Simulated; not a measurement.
# How the atoms sit in Li₃PO₄

Li₃PO₄ in the orthorhombic space group Pmn2₁, a = 6.096 Å, b = 5.227 Å and c = 4.842 Å. Cell and atoms were relaxed with PBEsol.

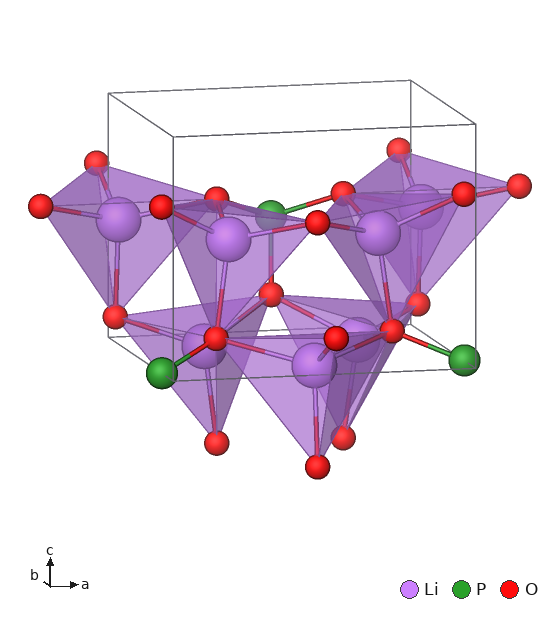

The Li atoms sit inside the shaded polyhedra. The frame is the conventional cell. Atoms beyond the cell are drawn where they complete the neighbours of those inside.

Each Li has four O neighbours, 1.91–2.01 Å away, at the corners of a distorted tetrahedron. Around each P lie four O, at the corners of a regular tetrahedron, 1.55–1.56 Å away. The LiO₄ tetrahedra share corners with one another. No two PO₄ tetrahedra have an atom in common. Each O is bound to three Li and one P. Taken together, the bonds run through the whole crystal in three dimensions.

With 2 formula units in a cell of 154.3 Å³ the density is 2.49 g/cm³. Whether Li₃PO₄ takes this structure at room conditions isn't tested here.

Measured cost: 2.8 min on 1 thread of Intel Xeon 6975P-C (Granite Rapids), shared host (cell relaxation, PBEsol, Li3PO4, 16 atoms, k-mesh 5×5×6, cutoff 420 eV).
